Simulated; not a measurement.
```xyz
2
Lattice="2.9804 0.0000 0.0000 0.0000 2.9804 0.0000 0.0000 0.0000 3.6998" Properties=species:S:1:pos:R:3 pbc="T T T"
Hg    0.0000    0.0000    0.0000
Pd    1.4902    1.4902    1.8499
```

Space group P4/mmm; changed on purpose from its base cell (volume × 0.94, shape and atoms relaxed); computed pressure about 10 GPa in this cell.

Method: DFT r2SCAN, scalar-relativistic, plane waves, PAW.

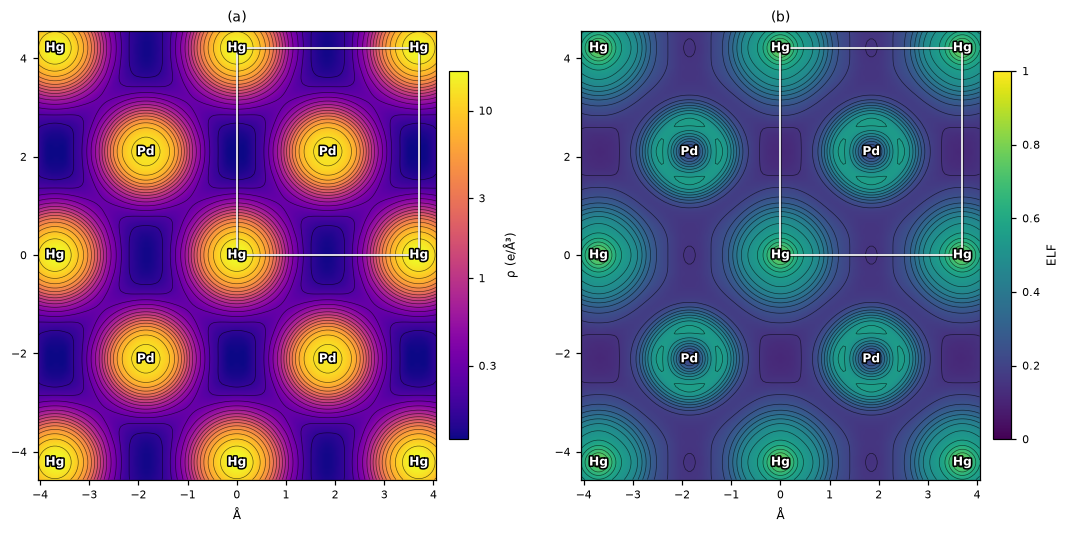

HgPd. (a) valence pseudo-density; (b) ELF on the (11̄0) plane of the conventional cell.

The density is the valence pseudo-density of a PAW calculation; it isn't the true density close to the nuclei.

What does the map show?

Answer.
- The plane passes through Hg and Pd nuclei.
- Hg–Pd (2.80 Å): the density is about 0.29 e/Å³ at the midpoint; the ELF is about 0.20 at the midpoint: no localised pair shows between them.
- Between the atoms the lowest density in this plane is 0.11 e/Å³.
- The features right at Hg and Pd lie inside the PAW spheres, where the map follows smoothed inner orbitals and isn't to be read closely.

Does the calculation give a band gap?

Answer. It is metallic or semimetallic at this level of theory: no gap opens.

The r2SCAN fixed-volume relaxation behind this (2 atoms in its input) needed 46 s on one thread (processor not recorded). Launch command: `dft run input.yaml --threads 1 --pin off --max-ram 2560MiB --backend cpu --events-out ev --progress --plain --runs-dir out`. The program was a development build.
